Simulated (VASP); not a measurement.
**LuH2: the relaxed cell at several levels**

How close do the usual functionals, with and without dispersion, come to the cell of LuH2? The levels: LDA, PBEsol, r2SCAN, r2SCAN + rVV10, optB88-vdW and r2SCAN + D4. Left out of this account: 1 further run (vcrelax: it diverged and was aborted). LASPH is on for some levels and off for others; the table marks which. The start is a cell from a database of measured crystal structures.

Calculated with VASP 6.6.1; LDA, 4f electrons in the core; plane waves and PAW (Lu_3, H), in the first sound run; inputs show where later runs differ.

**Measured values to reproduce.**

“Pressure-induced formation of cubic lutetium hydrides derived from trigonal LuH3” (2023, arxiv:2304.04310) quotes from earlier work for LuH2, cubic fluorite type (literature value): lattice constant a (a axis) 5.033 Å [literature value quoted from cited references; said to be consistent also with LuH2+x].

## (1) The structure

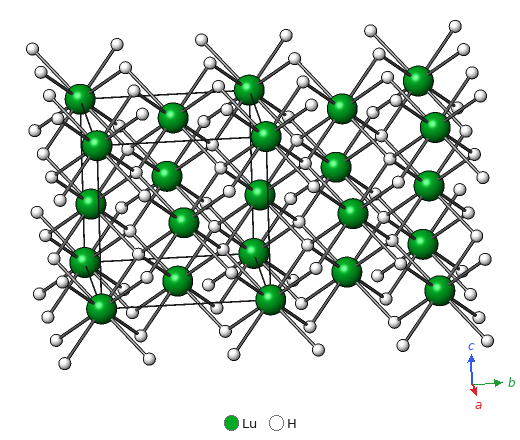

Start, viewed slightly off an axis; lutetium green, hydrogen white. 1×2×1 cells are drawn. This picture shows the conventional cell, with its axes. Some periodic images of atoms are drawn too.

Coordinates:

```cif
data_structure
_symmetry_space_group_name_H-M 'Fm-3m'
_symmetry_Int_Tables_number 225
_cell_length_a 5.0330
_cell_length_b 5.0330
_cell_length_c 5.0330
_cell_angle_alpha 90.000
_cell_angle_beta 90.000
_cell_angle_gamma 90.000
_cell_volume 127.49
loop_
_atom_site_label
_atom_site_type_symbol
_atom_site_symmetry_multiplicity
_atom_site_Wyckoff_symbol
_atom_site_fract_x
_atom_site_fract_y
_atom_site_fract_z
_atom_site_occupancy
Lu1 Lu 4 a 0.00000 0.00000 0.00000 1
H1 H 8 c 0.25000 0.75000 0.75000 1
```

## (2) Relaxation with LDA

Properties are meant for the cell that this level of theory prefers, so cell and atoms are relaxed first (ISIF = 3) until forces and stress are small; EDIFFG sets the threshold. LDA, the lowest rung, knows the local density alone.

INCAR reads:

```
SYSTEM = LuH2
PREC = Accurate
ENCUT = 520
EDIFF = 1E-06
NELM = 100
ISMEAR = -1
SIGMA = 0.05
LREAL = .FALSE.
ALGO = Normal
GGA = CA
NBANDS = 11
LORBIT = 11
LWAVE = .FALSE.
LCHARG = .FALSE.
KPAR = 4
IBRION = 2
NSW = 60
ISIF = 3
EDIFFG = -0.01
```

POSCAR reads:

```
LuH2
1.0
    0.0000000000      2.5165000000      2.5165000000
    2.5165000000      0.0000000000      2.5165000000
    2.5165000000      2.5165000000      0.0000000000
Lu H
1 2
Direct
    0.0000000000      0.0000000000      0.0000000000
    0.2500000000      0.2500000000      0.2500000000
    0.7500000000      0.7500000000      0.7500000000
```

KPOINTS reads:

```
Automatic mesh
0
Gamma
7 7 7
0 0 0
```

Potentials, in the order of the species: Lu_3 and H (PBE family, release 64).

Started as:

```console
mpirun -np 4 vasp_std
```

What it wrote:

```text
[banner, memory and clock lines left out]
running    4 mpi-ranks, on    1 nodes
 distrk:  each k-point on    1 cores,    4 groups
 distr:  one band on    1 cores,    1 groups

 POSCAR found type information on POSCAR LuH
 POSCAR found :  2 types and       3 ions
|                                                                             |
|               ----> ADVICE to this user running VASP <----                  |
|                                                                             |
|     You enforced a specific xc type in the INCAR file but a different       |
|     [... a line on the potential file left out ...]
|     I HOPE YOU KNOW WHAT YOU ARE DOING!                                     |
|                                                                             |

 LDA part: xc-table for (Slater(with rela. corr.)+CA(PZ))
 , standard interpolation
 POSCAR, INCAR and KPOINTS ok, starting setup
 FFT: planning ... GRIDC
 FFT: planning ... GRID_SOFT
 FFT: planning ... GRID
 WAVECAR not read
 entering main loop
       N       E                     dE             d eps       ncg     rms          rms(c)
DAV:   1     0.167047610776E+02    0.16705E+02   -0.52237E+03   690   0.106E+03
DAV:   2    -0.137435782106E+02   -0.30448E+02   -0.29605E+02   717   0.431E+02
DAV:   3    -0.145294719844E+02   -0.78589E+00   -0.78435E+00   685   0.516E+01
DAV:   4    -0.145351316387E+02   -0.56597E-02   -0.56571E-02   732   0.216E+00
DAV:   5    -0.145351531661E+02   -0.21527E-04   -0.21517E-04   647   0.112E-01    0.243E+01
DAV:   6    -0.141134033281E+02    0.42175E+00   -0.35646E-01   719   0.897E+00    0.153E+01
DAV:   7    -0.140253017630E+02    0.88102E-01   -0.52574E-01   713   0.106E+01    0.180E+00
DAV:   8    -0.140121900215E+02    0.13112E-01   -0.56446E-02   727   0.371E+00    0.162E-01
DAV:   9    -0.140120183059E+02    0.17172E-03   -0.19879E-03   708   0.549E-01    0.712E-02
DAV:  10    -0.140120147524E+02    0.35535E-05   -0.16208E-04   722   0.166E-01    0.806E-02
DAV:  11    -0.140120091829E+02    0.55695E-05   -0.18745E-05   710   0.685E-02    0.317E-03
DAV:  12    -0.140120092602E+02   -0.77288E-07   -0.51232E-07   298   0.775E-03
   1 F= -.14012009E+02 E0= -.14010641E+02  d E =-.140120E+02
 curvature:   0.00 expect dE= 0.000E+00 dE for cont linesearch  0.000E+00
 trial: gam= 0.00000 g(F)=  0.101E-48 g(S)=  0.776E-01 ort = 0.000E+00 (trialstep = 0.100E+01)
 search vector abs. value=  0.776E-01
 bond charge predicted
       N       E                     dE             d eps       ncg     rms          rms(c)
DAV:   1    -0.141730329109E+02   -0.16102E+00   -0.36948E+00   440   0.627E+01    0.295E+00
DAV:   2    -0.140924296427E+02    0.80603E-01   -0.14716E-01   676   0.702E+00    0.163E+00
DAV:   3    -0.140559408526E+02    0.36489E-01   -0.93211E-02   683   0.719E+00    0.866E-01
DAV:   4    -0.140556911712E+02    0.24968E-03   -0.28326E-03   644   0.632E-01    0.523E-01
DAV:   5    -0.140555838446E+02    0.10733E-03   -0.66031E-04   653   0.291E-01    0.650E-02
DAV:   6    -0.140555757585E+02    0.80861E-05   -0.18494E-05   663   0.454E-02    0.215E-02
DAV:   7    -0.140555713392E+02    0.44193E-05   -0.11591E-05   699   0.741E-02    0.296E-03
DAV:   8    -0.140555713499E+02   -0.10714E-07   -0.28792E-07   271   0.607E-03
   2 F= -.14055571E+02 E0= -.14054259E+02  d E =-.435621E-01
 trial-energy change:   -0.043562  1 .order   -0.042457   -0.077556   -0.007357
 step:   1.0950(harm=  1.1048)  dis= 0.00000  next Energy=   -14.055922 (dE=-0.439E-01)
 bond charge predicted
       N       E                     dE             d eps       ncg     rms          rms(c)
DAV:   1    -0.140569943641E+02   -0.14230E-02   -0.32595E-02   443   0.581E+00    0.297E-01
DAV:   2    -0.140562585284E+02    0.73584E-03   -0.13999E-03   693   0.726E-01    0.164E-01
DAV:   3    -0.140559262358E+02    0.33229E-03   -0.82260E-04   672   0.691E-01    0.831E-02
DAV:   4    -0.140559238545E+02    0.23813E-05   -0.27162E-05   650   0.576E-02    0.397E-02
DAV:   5    -0.140559234557E+02    0.39882E-06   -0.36565E-06   615   0.281E-02
   3 F= -.14055923E+02 E0= -.14054617E+02  d E =-.439142E-01
 curvature:  -0.55 expect dE=-0.104E-06 dE for cont linesearch -0.104E-06
 trial: gam=-0.00156 g(F)=  0.398E-49 g(S)=  0.190E-06 ort = 0.121E-03 (trialstep = 0.102E+01)
 search vector abs. value=  0.100E-09
 reached required accuracy - stopping structural energy minimisation
```

Elapsed: 7.4 s, on 4 MPI ranks of AMD EPYC 7R43, shared host; peak memory 0.48 GiB.

Lines that name or quote the potential files are left out of all logs, and their timing lines are given in words.

OUTCAR, selected parts (step 2):

```text
ion  position               nearest neighbor table
   1  0.000  0.000  0.000-   3 2.18   3 2.18   3 2.18   2 2.18   2 2.18   2 2.18   3 2.18   2 2.18

  LATTYP: Found a face centered cubic cell.
 ALAT       =     5.0330000000

 Subroutine GETGRP returns: Found 48 space group operations
 (whereof 48 operations were pure point group operations)

The static configuration has the point symmetry O_h .

 Found     20 irreducible k-points:

   k-points           NKPTS =     20   k-points in BZ     NKDIM =     20   number of bands    NBANDS=     11

   dimension x,y,z NGX =    28 NGY =   28 NGZ =   28
   dimension x,y,z NGXF=    56 NGYF=   56 NGZF=   56

   ENCUT  =  520.0 eV  38.22 Ry    6.18 a.u.   6.62  6.62  6.62*2*pi/ulx,y,z

   NELECT =      11.0000    total number of electrons

 k-points in reciprocal lattice and weights: Automatic mesh
   0.00000000  0.00000000  0.00000000       0.003
   0.14285714  0.00000000  0.00000000       0.023
   0.28571429  0.00000000  0.00000000       0.023
   0.42857143  0.00000000  0.00000000       0.023
   0.14285714  0.14285714  0.00000000       0.017
   0.28571429  0.14285714  0.00000000       0.070
   0.42857143  0.14285714  0.00000000       0.070
  -0.42857143  0.14285714  0.00000000       0.070
  -0.28571429  0.14285714  0.00000000       0.070
[...]
-0.42857143  0.42857143  0.14285714       0.070
  -0.28571429  0.42857143  0.14285714       0.070

 average (electrostatic) potential at core
       1 -31.4053       2 -33.0491       3 -33.0491

 E-fermi :   2.9647

 k-point     1 :       0.0000    0.0000    0.0000
  band No.  band energies     occupation
      1     -22.9318      2.00000
      2     -22.9318      2.00000
      3     -22.9318      2.00000
      4      -6.3673      2.00000
      5       2.4630      1.99991
      6       4.5672      0.00000
      7       4.5672      0.00000
      8       4.5672      0.00000
      9       7.6154      0.00000
     10       7.6154      0.00000
    ...

 k-point     2 :       0.1429    0.0000    0.0000
  band No.  band energies     occupation
      1     -23.0494      2.00000
      2     -22.9458      2.00000
      3     -22.9458      2.00000
      4      -5.8550      2.00000
      5       0.9032      2.00000
      6       4.8156      0.00000
      7       4.8156      0.00000
      8       6.7038      0.00000
      9       7.3278      0.00000
     10       7.3278      0.00000
    ...

 k-point     3 :       0.2857    0.0000    0.0000
  band No.  band energies     occupation
      1     -23.3018      2.00000
      2     -22.9770      2.00000
      3     -22.9770      2.00000
      4      -4.6414      2.00000
      5      -0.4922      2.00000
      6       4.9532      0.00000
      7       4.9532      0.00000
      8       7.6202      0.00000
      9       7.6202      0.00000
     10       8.5531      0.00000
    ...

  Total       -0.0019854     -0.0019854     -0.0019854     -0.0000000      0.0000000      0.0000000
  in kB       -0.1067980     -0.1067980     -0.1067980     -0.0000000      0.0000000      0.0000000
  external PRESSURE =      -0.1067980 kB  Pullay stress =       0.0000000 kB

  energy-cutoff  :      520.00
  volume of cell :       29.79
      direct lattice vectors                 reciprocal lattice vectors
     0.000000000  2.460316996  2.460316996    -0.203225845  0.203225845  0.203225845
     2.460316996 -0.000000000  2.460316996     0.203225845 -0.203225845  0.203225845
     2.460316996  2.460316996  0.000000000     0.203225845  0.203225845 -0.203225845

 POSITION                                       TOTAL-FORCE (eV/Angst)
 -----------------------------------------------------------------------------------
      0.00000      0.00000      0.00000         0.000000      0.000000     -0.000000
      1.23016      1.23016      1.23016        -0.000000     -0.000000     -0.000000
      3.69048      3.69048      3.69048        -0.000000      0.000000      0.000000
 -----------------------------------------------------------------------------------
    total drift:                                0.000000     -0.000000      0.000000

  FREE ENERGIE OF THE ION-ELECTRON SYSTEM (eV)
  ---------------------------------------------------
  free  energy   TOTEN  =       -14.0559234557 eV

  energy  without entropy=      -14.0533109154  energy(sigma->0) =      -14.05461719

 reached required accuracy - stopping structural energy minimisation

 total charge
# of ion       s       p       d       tot
------------------------------------------
    1        0.373   6.722   1.226   8.320
    2        0.563   0.009   0.000   0.572
    3        0.563   0.009   0.000   0.572
--------------------------------------------------
tot          1.499   6.739   1.226   9.464

[... 3 further parts left out ...]
```

CONTCAR:

```
LuH2
   1.00000000000000
     0.0000000000000000    2.4603169960809419    2.4603169960809419
     2.4603169960809419   -0.0000000000000000    2.4603169960809419
     2.4603169960809419    2.4603169960809419    0.0000000000000000
  Lu              H
     1     2
Direct
     0.0000000000000000    0.0000000000000000    0.0000000000000000
     0.2500000000000000    0.2500000000000000    0.2500000000000000
     0.7500000000000000    0.7500000000000000    0.7500000000000000
```

The data set Lu_3 holds the 4f electrons frozen in the core, so no f bands or f moments appear. This run has no spin polarisation. Its electron count is odd, so without a moment it is a metal by construction. The k-mesh is coarse for a metal. The PAW data sets were made with PBE, a small mismatch for LDA. The run keeps the 48 symmetry operations of its start, so it cannot find a distortion of lower symmetry.

The steps of the relaxation:

```
step  energy less that of the first step (eV)  largest force (eV/Å)  pressure (GPa)  volume (Å³)
   1                                   0.0000                0.0000           -6.37        31.87
   2                                  -0.0436                0.0000           -0.64        29.96
   3                                  -0.0439                0.0000           -0.01        29.79
```

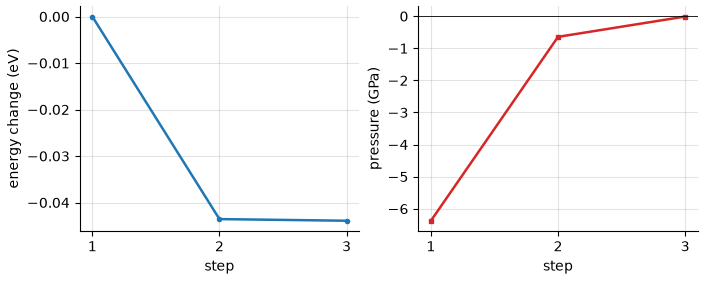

Energy and pressure along the relaxation.

```
conventional cell, symmetrised  before  after  change
                         a (Å)   5.033  4.921  -2.2 %
                         b (Å)   5.033  4.921  -2.2 %
                         c (Å)   5.033  4.921  -2.2 %
              volume (Å³/atom)   10.62   9.93  -6.5 %
```

The relaxed structure:

```cif
data_structure
_symmetry_space_group_name_H-M 'P 1'
_symmetry_Int_Tables_number 1
_cell_length_a 3.4794
_cell_length_b 3.4794
_cell_length_c 3.4794
_cell_angle_alpha 60.000
_cell_angle_beta 60.000
_cell_angle_gamma 60.000
_cell_volume 29.79
loop_
_atom_site_label
_atom_site_type_symbol
_atom_site_fract_x
_atom_site_fract_y
_atom_site_fract_z
_atom_site_occupancy
Lu1 Lu 0.00000 0.00000 0.00000 1
H2 H 0.25000 0.25000 0.25000 1
H3 H 0.75000 0.75000 0.75000 1
```

Numbers from this step:

```
electrons                       : 11
bands                           : 11
irreducible k-points            : 20
symmetry operations             : 48
free energy (TOTEN)             : -14.06 eV
energy at zero smearing         : -14.05 eV
Fermi energy                    : 2.965 eV
pressure                        : -0.01068 GPa
metallic                        : yes
SCF cycles over all ionic steps : 25
```

It ends with forces that vanish by symmetry and a pressure of -0.01 GPa. The volume lies -6.5 % from that of the database's start, which holds the thermal and zero-point expansion of its experiment. LDA is known to overbind. The conventional cell has a = 4.921 Å.

(Continued in part 2 of 3.)

[Lines on the potential files, build, host, timing and source positions are cut from VASP's logs without a mark.]

[Logs are printed without paths, hosts, clocks, repeated set-up lines and the standing remarks that a program may print on its own settings, such as how far it seeks lower states.]

[Hosts, paths, dates, database ids (printed as entryN), source tags and the programs' standing remarks are cut or masked in the printed files.]

[A measured line is paired with the nearest computed mode of its activity, which favours agreement.]

[In band tables of VASP the shares of atoms and orbitals are scaled to a sum of 1 inside the atoms' spheres.]
